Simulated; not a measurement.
# Run report: YSc, geometry relaxation

System: YSc (4 atoms in the cell).
Method: DFT PBEsol, scalar-relativistic, plane waves, PAW, no spin polarisation.

The structure was made by swapping elements on the sites of another compound; it need not be a known phase. It belongs to a series of runs on one base structure; here: Ga -> Y on all its sites, cell and atoms relaxed. Figures and captions count atoms from 1; the log counts them from 0 in places.

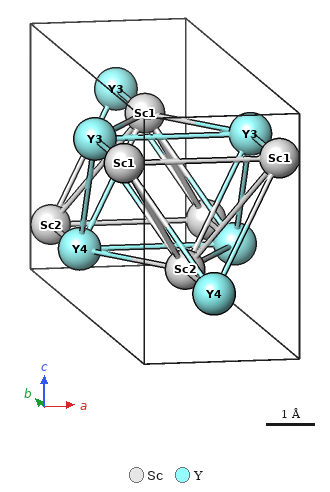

The structure as given in the input (ball-and-stick view of the cell 2 times as large as that of the calculation, set on its symmetry axes, seen slightly off an axis; atoms are numbered from 1 in the order of the input). An atom can appear more than once, as a periodic image. Near neighbours in the periodic cell (some may lie outside the picture): Sc has 6 Sc at 3.35 to 3.60 Å and 7 Y at 3.15 to 3.45 Å; Y has 7 Sc at 3.15 to 3.45 Å and 4 Y at 3.11 to 3.35 Å.

**The input**
```yaml
crystal:
  lattice:
    - [1.6752004004, -6.1681180892, 0.0]
    - [1.6752004004, 6.1681180892, 0.0]
    - [0.0, 0.0, 5.2637390343]
  atoms:
    - { symbol: Sc, position: [0.8230839445, 0.1769160555, 0.75] }
    - { symbol: Sc, position: [0.1769160555, 0.8230839445, 0.25] }
    - { symbol: "Y", position: [0.5675159221, 0.4324840779, 0.75] }
    - { symbol: "Y", position: [0.4324840779, 0.5675159221, 0.25] }
basis:
  ecutwfc: 420
kpoints:
  mp_grid: { grid: [14, 14, 8] }
hamiltonian:
  xc: pbesol
scf:
  occupations: { method: gaussian, width: 0.1 }
output:
  forces: true
  stress: true
  eigenvalues: true
relax:
  adjacent_minimum: "off"
  f_tol: 0.01
  max_steps: 60
  cell: { stress_tol: 0.1 }
```

Machine: 1 thread of Arm Neoverse V1, 24 GiB of memory available, shared host.

Command:
```bash
dft run input.yaml --threads 1 --pin off --max-ram 2560MiB --backend cpu --events-out ev --progress --plain --runs-dir out
```

**The program's output**
```
Engine: dft, aarch64-unknown-linux-gnu
Pseudopotentials: kind: paw
Pseudopotential: Sc, paw, valence charge 11, recommended cutoff 420 eV (normal), Sc.paw
Pseudopotential: Y, paw, valence charge 11, recommended cutoff 420 eV (normal), Y.paw
Functional definition: PBEsol
  exchange = pbesol_x
  correlation = pbesol_c
Crystal: 4 atoms, lattice volume = 108.779 Å³
Basis set: ecut = 420 eV, 2141 PW (Γ), exchange–correlation on 90×90×72 points (8 copies of the dense FFT grid, shifted against one another)
Bands: 27, of which v1, the nominal top of the filled ones, is band 22 counted from 1 (21 counted from 0)
Symmetry: 8 space group operations
Space group: Cmcm (ITA 63), of the structure as read, at distance tolerance 4.8e-5 Å
k-points: 285 of 1568
Non-local potential: Sc, projectors of the file, l = 0: 3, l = 1: 2, l = 2: 3, l = 3: 1
Non-local potential: Y, projectors of the file, l = 0: 3, l = 1: 2, l = 2: 2, l = 3: 1
PAW form: soft (Blöchl's): semilocal exchange-correlation on the pseudo side does not see the compensation charge
PAW frozen core: Sc, regenerated for the run's functional, and the local potential with it (the file was generated under x = pbe(κ = 0.804, μ = 0.2195149727645171), c = pbe(β = 0.06672455060314922))
PAW frozen core: Y, regenerated for the run's functional, and the local potential with it (the file was generated under x = pbe(κ = 0.804, μ = 0.2195149727645171), c = pbe(β = 0.06672455060314922))
PAW one-centre angular grid: Sc, 590 points (default); XC on 64 Gauss nodes
PAW one-centre angular grid: Y, 590 points (default); XC on 64 Gauss nodes
Initial density: superposition of atomic densities (neutral atoms: chi_scale 0, normalization atom), corrected by the library's trained network
Initial wavefunctions: pseudopotential atomic-orbital guess
Functional: x = pbesol(κ = 0.804, μ = 0.12345679012345678), c = pbesol(β = 0.046)
SCF iter   1: F=—  HF=-11812.518700 eV  |F-HF|=—  |Δ(HF+E_count)|=         —  Δρ=5.80e-3  dr2=9.75e-2  ethr=1.77e-3  ⟨swp⟩=5.1  Hψ=32685  notcnv=0
preconditioner: auto → Kerker (q_TF=auto, 2.346 Å⁻¹)  [metal: Δε(μ)=0.001 eV  Ē_g=2.154 eV  σ=0.100 eV  W_gap=0.00  n_scr=22 (ndim 8)  ℏωp=12.3 eV  f_vac=0.000  D(μ)=8.65/eV (n_scr^D=90)]
SCF iter   2: F=—  HF=-11812.507881 eV  |F-HF|=—  |Δ(HF+E_count)|=   1.08e-2  Δρ=2.33e-3  dr2=1.29e-2  ethr=2.22e-4  ⟨swp⟩=2.0  Hψ=10875  notcnv=0  defer=36
SCF iter   3: F=—  HF=-11812.506327 eV  |F-HF|=—  |Δ(HF+E_count)|=   1.55e-3  Δρ=6.68e-4  dr2=5.26e-4  ethr=2.93e-5  ⟨swp⟩=2.0  Hψ=8846  notcnv=0  defer=36
SCF iter   4: F=—  HF=-11812.506299 eV  |F-HF|=—  |Δ(HF+E_count)|=   2.82e-5  Δρ=1.27e-4  dr2=2.22e-5  ethr=1.20e-6  ⟨swp⟩=2.1  Hψ=8898  notcnv=0  defer=36
SCF iter   5: F=—  HF=-11812.506280 eV  |F-HF|=—  |Δ(HF+E_count)|=   1.89e-5  Δρ=2.49e-5  dr2=9.13e-7  ethr=5.05e-8  ⟨swp⟩=2.1  Hψ=9750  notcnv=0  defer=55
SCF iter   6: F=-11812.506280 eV  HF=-11812.506280 eV  |F-HF|=4.94e-9  |Δ(HF+E_count)|=   5.93e-8  Δρ=4.37e-6  dr2=1.92e-8  ethr=2.27e-10  ⟨swp⟩=6.7  Hψ=29392  notcnv=0
SCF 1 converged in 6 iterations: F = -11812.506280 eV  dr2 = 1.92e-8
  greatest PAW one-centre occupation: 0.998 electrons in one spin orbital (limit 2), on the Sc atom at site 1 (counted from 0), in its partial waves of l = 0
relax step   1: F+E_penalty+E_count = -11812.50628012 eV  Δ(F+E_penalty+E_count) = +0.000e0 eV  max|allowed force component| = 2.743e-2 eV/Å  Δτ_max = 0.0000 Å  P = -0.071 GPa  Ω = 108.779 Å³  (6 SCF iters, dr2 threshold 1.00e-7 eV, accepted)
Crystal: 4 atoms, lattice volume = 108.554 Å³
Basis set: ecut = 420 eV, 2133 PW (Γ), exchange–correlation on 90×90×72 points (8 copies of the dense FFT grid, shifted against one another)
Initial density: handed on by an earlier stage of this run
Initial wavefunctions: those handed on with the density
iter 1 solved again at ethr=3.64e-6 eV; its pass at ethr=3.10e-3 eV (dr2=1.60e-3 eV) is discarded
SCF iter   1: F=—  HF=-11812.507650 eV  |F-HF|=—  |Δ(HF+E_count)|=         —  Δρ=5.64e-4  dr2=1.60e-3  ethr=3.64e-6  ⟨swp⟩=2.0  Hψ=40366  notcnv=0
preconditioner: auto → Kerker (q_TF=auto, 2.347 Å⁻¹)  [metal: Δε(μ)=0.002 eV  Ē_g=2.123 eV  σ=0.100 eV  W_gap=0.01  n_scr=22 (ndim 8)  ℏωp=12.3 eV  f_vac=0.000  D(μ)=8.63/eV (n_scr^D=90)]
SCF iter   2: F=—  HF=-11812.507498 eV  |F-HF|=—  |Δ(HF+E_count)|=   1.52e-4  Δρ=2.70e-4  dr2=3.05e-4  ethr=3.63e-6  ⟨swp⟩=1.5  Hψ=7931  notcnv=0
SCF iter   3: F=—  HF=-11812.507444 eV  |F-HF|=—  |Δ(HF+E_count)|=   5.36e-5  Δρ=8.35e-5  dr2=2.60e-5  ethr=6.94e-7  ⟨swp⟩=1.8  Hψ=8231  notcnv=0
SCF iter   4: F=—  HF=-11812.507430 eV  |F-HF|=—  |Δ(HF+E_count)|=   1.38e-5  Δρ=2.33e-5  dr2=8.20e-7  ethr=5.91e-8  ⟨swp⟩=2.0  Hψ=8956  notcnv=0
iter 5 did not close the SCF: its close was put off for the readings that it lacked (scf_convergence_deferred on its scf_iter line)
SCF iter   5: F=-11812.507430 eV  HF=-11812.507430 eV  |F-HF|=6.59e-8  |Δ(HF+E_count)|=   1.81e-7  Δρ=6.65e-6  dr2=9.10e-8  ethr=1.86e-9  ⟨swp⟩=2.0  Hψ=14164  notcnv=0
SCF iter   6: F=-11812.507430 eV  HF=-11812.507430 eV  |F-HF|=5.66e-9  |Δ(HF+E_count)|=   1.71e-8  Δρ=1.96e-6  dr2=6.55e-9  ethr=2.07e-10  ⟨swp⟩=2.1  Hψ=24569  notcnv=0
SCF 2 converged in 6 iterations: F = -11812.507430 eV  dr2 = 6.55e-9
relax step   2: F+E_penalty+E_count = -11812.50743009 eV  Δ(F+E_penalty+E_count) = -1.150e-3 eV  max|allowed force component| = 9.025e-3 eV/Å  Δτ_max = 0.0079 Å  P = +0.022 GPa  Ω = 108.554 Å³  energy of the carried Pulay correction = +9.471e-6 eV  (6 SCF iters, dr2 threshold 2.11e-7 eV, accepted)
Initial wavefunctions: pseudopotential atomic-orbital guess (no wavefunctions were taken with the density)
iter 1 solved again at ethr=6.08e-8 eV; its pass at ethr=3.10e-3 eV (dr2=2.67e-5 eV) is discarded
SCF iter   1: F=—  HF=-11812.507430 eV  |F-HF|=—  |Δ(HF+E_count)|=         —  Δρ=4.34e-6  dr2=7.45e-9  ethr=6.08e-8  ⟨swp⟩=3.4  Hψ=52118  notcnv=0
preconditioner: auto → Kerker (q_TF=auto, 2.347 Å⁻¹)  [metal: Δε(μ)=0.001 eV  Ē_g=2.124 eV  σ=0.100 eV  W_gap=0.01  n_scr=22 (ndim 8)  ℏωp=12.3 eV  f_vac=0.000  D(μ)=8.63/eV (n_scr^D=90)]
SCF iter   2: F=—  HF=-11812.507420 eV  |F-HF|=—  |Δ(HF+E_count)|=   1.01e-5  Δρ=2.00e-6  dr2=1.07e-9  ethr=1.69e-11  ⟨swp⟩=2.8  Hψ=14735  notcnv=0
iter 3 did not close the SCF: its close was put off for the readings that it lacked (scf_convergence_deferred on its scf_iter line)
SCF iter   3: F=-11812.507420 eV  HF=-11812.507420 eV  |F-HF|=1.98e-10  |Δ(HF+E_count)|=   2.78e-9  Δρ=5.31e-7  dr2=1.35e-10  ethr=2.43e-12  ⟨swp⟩=2.1  Hψ=9530  notcnv=0
iter 4 did not close the SCF: its close was put off for the readings that it lacked (scf_convergence_deferred on its scf_iter line)
SCF iter   4: F=-11812.507420 eV  HF=-11812.507420 eV  |F-HF|=3.64e-12  |Δ(HF+E_count)|=  1.60e-10  Δρ=7.36e-8  dr2=6.54e-12  ethr=1.00e-12  ⟨swp⟩=1.0  Hψ=7695  notcnv=0
iter 5 did not close the SCF: its close was put off for the readings that it lacked (scf_convergence_deferred on its scf_iter line)
SCF iter   5: F=-11812.507420 eV  HF=-11812.507420 eV  |F-HF|=0.00e0  |Δ(HF+E_count)|=    0.00e0  Δρ=2.67e-8  dr2=7.00e-13  ethr=1.00e-12  ⟨swp⟩=1.0  Hψ=7695  notcnv=0
iter 6 did not close the SCF: its close was put off for the readings that it lacked (scf_convergence_deferred on its scf_iter line)
SCF iter   6: F=-11812.507420 eV  HF=-11812.507420 eV  |F-HF|=5.46e-12  |Δ(HF+E_count)|=    0.00e0  Δρ=2.86e-9  dr2=1.02e-14  ethr=1.00e-12  ⟨swp⟩=1.0  Hψ=7695  notcnv=0
SCF iter   7: F=-11812.507420 eV  HF=-11812.507420 eV  |F-HF|=3.64e-12  |Δ(HF+E_count)|=  5.46e-12  Δρ=9.25e-10  dr2=7.56e-16  ethr=1.00e-12  ⟨swp⟩=1.0  Hψ=16540  notcnv=0
SCF 3 converged in 7 iterations: F = -11812.507420 eV  dr2 = 7.56e-16
relax step   3: F+E_penalty+E_count = -11812.50742013 eV  Δ(F+E_penalty+E_count) = +9.968e-6 eV  max|allowed force component| = 9.033e-3 eV/Å  Δτ_max = 0.0000 Å  P = +0.022 GPa  Ω = 108.554 Å³  stress off target by 7.05e-2 GPa  SCF on the basis re-selected at this cell (its energy is not comparable with the rows above)  (7 SCF iters)
```

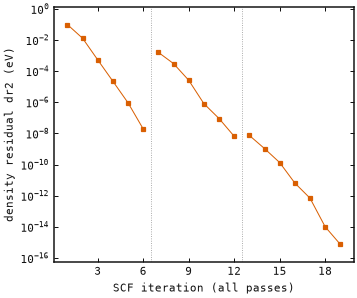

Convergence of the self-consistent field: density residual dr2 against the SCF iteration. The dotted lines part the SCF passes of the relaxation: geometry steps, rejected trials and re-solves on a re-selected basis. The passes take 6, 6 and 7 iterations.

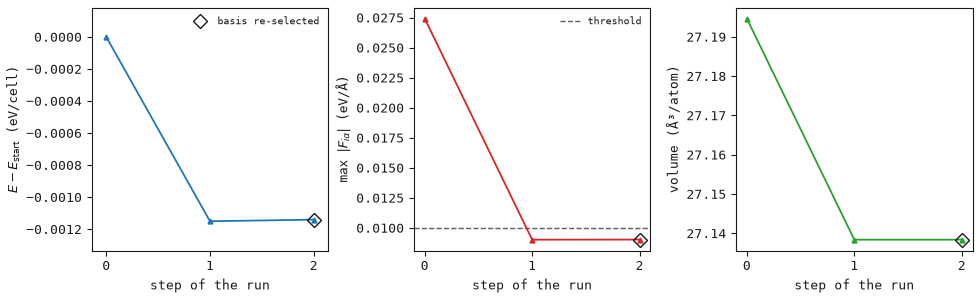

Progress of the relaxation, step by step (the first geometry is step 0 here and step 1 in the log). After 1 geometry step the energy has fallen by 1.2 meV per cell of the calculation. Largest force component: 0.027 eV/Å at the start, 0.009 eV/Å at the end. Pressure: −0.07 GPa at the start and 0.02 GPa at the end. The largest moves relative to the cell, 0.008 Å, are those of Y3 and Y4. Largest moves by element: Y 0.008 Å, Sc 0.004 Å. A last SCF at the same geometry on a re-selected plane-wave basis shifts the energy by +0.0 meV per cell of the calculation. (Atoms are counted from 1 in the order of the input.)

```
basis re-selected at this cell: Δ(F+E_penalty+E_count) = +9.968e-6 eV, ΔP = +0.000 GPa vs the last step (what re-selecting the basis moved, of the pressure what is left beyond the Pulay correction that the steps carried, after the strain that the cell walked since its last selection, with what the two solves' SCF thresholds leave and, on support functions, any second-order correction that the steps lacked; it is no measure of the basis error at this ecutwfc). This SCF's stress stands 7.05e-2 GPa from its target on what of the cell is left free (relax.cell.stress_tol is 1.00e-1 GPa) and its largest allowed force component is 9.03e-3 eV/Å (relax.f_tol is 1.00e-2 eV/Å): within both
SCF converged after 7 iterations
Free energy (F): -11812.507420 eV
Harris-Foulkes:  -11812.507420 eV  (|F-HF|=3.64e-12)
Internal energy: -11812.464253 eV  (E = F + TS)
E sigma→0 (E₀):  -11812.485837 eV
Entropy (-TS):   -0.043167 eV (-10.792 meV/atom)
Fermi energy:    9.765657 eV
--- Per-component energies (eV) ---
  E_band       = -553.534309
  E_kinetic    = 1132.300312
  E_local      = -2862.753516  (includes V_loc(G=0)·N_el)
  E_nonlocal   = 272.456030
  E_hartree    = 949.279628
  E_xc         = -549.831065
  E_vxc        = -653.092563  (∫ρ·V_xc dr)
  E_paw        = -7410.921626  (= ΣΔE_a)
  E_vpaw       = -341.003853  (= ΣTr[D̂ρ^β])
  E_aug_tail   = 0.000025  (compensation charges beyond the density's cutoff)
  E_ewald      = -3343.549637
  E_core_change = 0.555596  (= ΣΔE_core)
  E_smearing   = -0.043167  (= −TS)
  E_closure    = -0.000000  (closes the sum)
  Σ components = -11812.507420   (vs F -11812.507420, Δ=0.00e0)
--- Forces (eV/Å), atoms counted from 1 ---
  atom   1  Sc    -0.00000000    -0.00903308     0.00000000
  atom   2  Sc     0.00000000     0.00903308    -0.00000000
  atom   3  Y     -0.00000000     0.00724702     0.00000000
  atom   4  Y      0.00000000    -0.00724702    -0.00000000
  max |Σ_I F_I| component: 1.39e-17 eV/Å
--- Stress (GPa, compression-positive) ---
        0.036585       0.000000       0.000000
        0.000000      -0.041505      -0.000000
        0.000000      -0.000000       0.070504
  P = ⅓ Tr σ = 0.0219 GPa (0.219 kbar)
--- Band table (eV; the first three rows and the last of 285) ---
  k-point 0: bands = ["-39.5947", "-39.5836", "-32.3735", "-32.2644", "-18.3633", "-18.3540", "-18.3370", "-18.2759", "-18.1673", "-18.1459", "-12.7638", "-12.5075", "-12.3053", "-12.1502", "-12.0865", "-12.0482", "4.9159", "7.8887", "8.6308", "8.6546", "9.3714", "9.8611", "10.0807", "10.2918", "10.9637", "11.2857", "11.4169"]
  k-point 1: bands = ["-39.5943", "-39.5840", "-32.3694", "-32.2687", "-18.3645", "-18.3579", "-18.3310", "-18.2767", "-18.1664", "-18.1467", "-12.7600", "-12.5216", "-12.2912", "-12.1464", "-12.0908", "-12.0522", "5.0295", "7.7940", "8.5120", "8.5797", "9.5808", "9.8472", "10.1182", "10.4235", "10.8199", "11.2280", "11.3613"]
  k-point 2: bands = ["-39.5931", "-39.5852", "-32.3577", "-32.2806", "-18.3670", "-18.3637", "-18.3194", "-18.2796", "-18.1641", "-18.1490", "-12.7456", "-12.5605", "-12.2546", "-12.1356", "-12.1043", "-12.0635", "5.3586", "7.5370", "8.2786", "8.3908", "9.9294", "9.9784", "10.2259", "10.6406", "10.6644", "11.0728", "11.1469"]
  k-point 284: bands = ["-39.5891", "-39.5891", "-32.3196", "-32.3196", "-18.3646", "-18.3646", "-18.2944", "-18.2944", "-18.1565", "-18.1565", "-12.6835", "-12.6835", "-12.1635", "-12.1635", "-12.0995", "-12.0995", "7.2549", "7.2549", "7.5659", "7.5659", "9.8553", "9.8553", "10.2658", "10.2658", "10.6227", "10.6227", "11.3207"]
--- Relaxed structure (2 steps of the walk, 2 accepted, 1 SCFs on fresh bases) ---
  F+E_penalty+E_count = -11812.50742013 eV   max|allowed force component| = 9.033e-3 eV/Å   (the final SCF, on the basis selected at the relaxed cell)
  cell:  # Å, volume = 108.5536 Å³
    - [1.6692121330153433, -6.153636402211821, -5.203671590756582e-19]
    - [1.6692121330153433, 6.153636402211821, 5.203671590756584e-19]
    - [3.3845980665897646e-34, 4.440701179489896e-19, 5.284097049919103]
  atoms:
    - { symbol: Sc, position: [0.8233842016015152, 0.17661579839848485, 0.7500000000000001] }
    - { symbol: Sc, position: [0.17661579839848485, 0.8233842016015152, 0.25000000000000006] }
    - { symbol: Y, position: [0.5681572082980123, 0.4318427917019877, 0.7500000000000001] }
    - { symbol: Y, position: [0.4318427917019877, 0.5681572082980123, 0.25000000000000006] }
```

**Trajectory as extended XYZ (Å, eV, eV/Å), 3 frames, from step=1 to step=3**
```
4
Lattice="1.6752 -6.1681 0.0000 1.6752 6.1681 0.0000 0.0000 0.0000 5.2637" Properties=species:S:1:pos:R:3:forces:R:3 step=1 energy=-11812.50628 pressure_GPa=-0.07
Sc    1.6752   -3.9856    3.9478    0.0000  -0.0042   0.0000
Sc    1.6752    3.9856    1.3159    0.0000   0.0042   0.0000
Y     1.6752   -0.8329    3.9478    0.0000  -0.0274   0.0000
Y     1.6752    0.8329    1.3159    0.0000   0.0274   0.0000
4
Lattice="1.6692 -6.1536 0.0000 1.6692 6.1536 0.0000 0.0000 0.0000 5.2841" Properties=species:S:1:pos:R:3:forces:R:3 step=2 energy=-11812.50743 pressure_GPa=0.02
Sc    1.6692   -3.9800    3.9631    0.0000  -0.0090   0.0000
Sc    1.6692    3.9800    1.3210    0.0000   0.0090   0.0000
Y     1.6692   -0.8388    3.9631    0.0000   0.0072   0.0000
Y     1.6692    0.8388    1.3210    0.0000  -0.0072   0.0000
4
Lattice="1.6692 -6.1536 0.0000 1.6692 6.1536 0.0000 0.0000 0.0000 5.2841" Properties=species:S:1:pos:R:3:forces:R:3 step=3 energy=-11812.50742 pressure_GPa=0.02
Sc    1.6692   -3.9800    3.9631    0.0000  -0.0090   0.0000
Sc    1.6692    3.9800    1.3210    0.0000   0.0090   0.0000
Y     1.6692   -0.8388    3.9631    0.0000   0.0072   0.0000
Y     1.6692    0.8388    1.3210    0.0000  -0.0072   0.0000
```

**Results in brief**

```json
{"quantity": "outcome", "value": "converged"}
{"quantity": "space group (tolerance 0.01 Å)", "value": "Cmcm (63)"}
{"quantity": "electrons treated", "value": "44"}
{"quantity": "free energy", "value": "−11812.5074 eV"}
{"quantity": "Fermi energy", "value": "9.766 eV"}
{"quantity": "gap on the k-point mesh", "value": "none (metallic)"}
{"quantity": "pressure", "value": "0.02 GPa"}
{"quantity": "final volume", "value": "108.55 Å³"}
{"quantity": "largest force (length of the vector) at the end", "value": "0.009 eV/Å"}
{"quantity": "final cell", "value": "a = 6.376 Å, b = 6.376 Å, c = 5.284 Å, α = 90.00°, β = 90.00°, γ = 149.65°"}
{"quantity": "wall time", "value": "2.1 min"}
{"quantity": "peak memory", "value": "0.87 GiB"}
```
